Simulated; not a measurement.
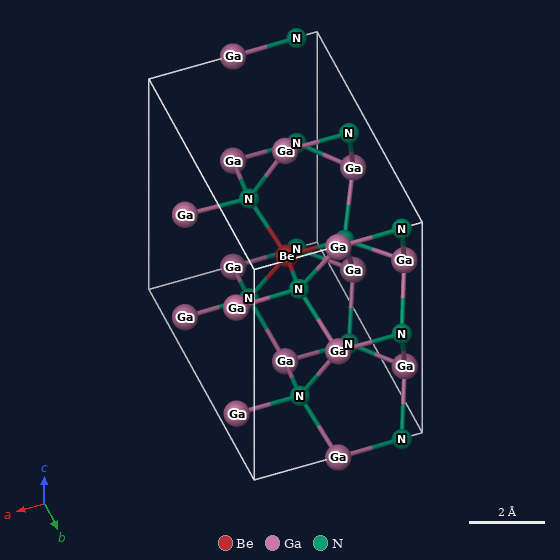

Ball-and-stick representation of a periodic structure, projected from a general direction. The lines enclose the supercell; boundary atoms appear with their images. The host is GaN, in a cell of 16 sites, and the cell is neutral.

### Which defect is modelled here, and what are its neighbours?

Beryllium on a gallium site (a substitutional impurity). It is bonded to four N in a tetrahedral arrangement at about 1.8 to 1.9 Å.

Results below were computed with DFT PBE, scalar-relativistic, plane waves, PAW; the settings were E_cut = 420 eV, k-point mesh 3×3×3, Gaussian smearing of 0.01 eV, collinear spins.

### Does the defective cell carry a moment?

No net moment in this solution; with an odd number of electrons that comes from partly filled bands.

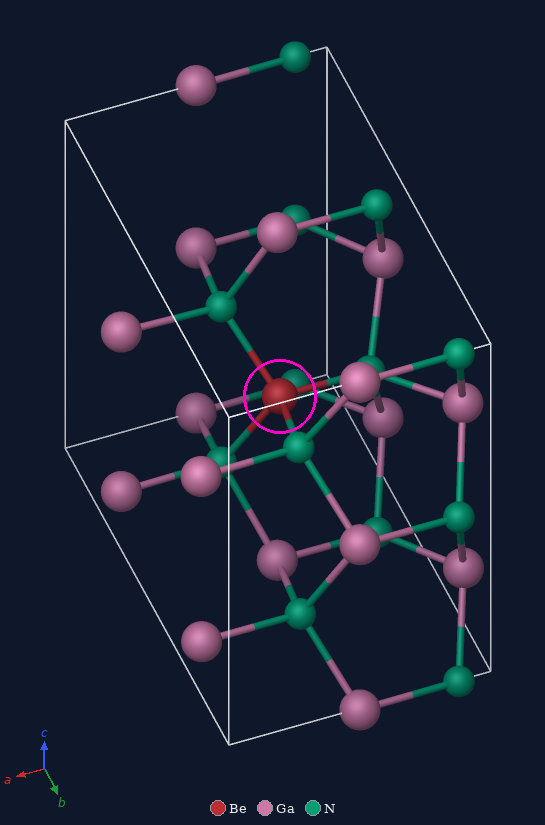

The same cell with a ring at the defect's site.

The atoms were relaxed in the host's cell with DFT PBE, scalar-relativistic, plane waves, PAW.

Run time: the PBE relaxation behind this (16 atoms in its input) took 2.8 min (wall time) on 4 threads of Arm Neoverse N1, with a peak memory of 0.83 GiB. Launch command: `dft run input.yaml --threads 4 --pin off --max-ram 8192MiB --backend cpu --events-out ev --progress --plain --runs-dir out`. The machine was shared, and the program was a development build.
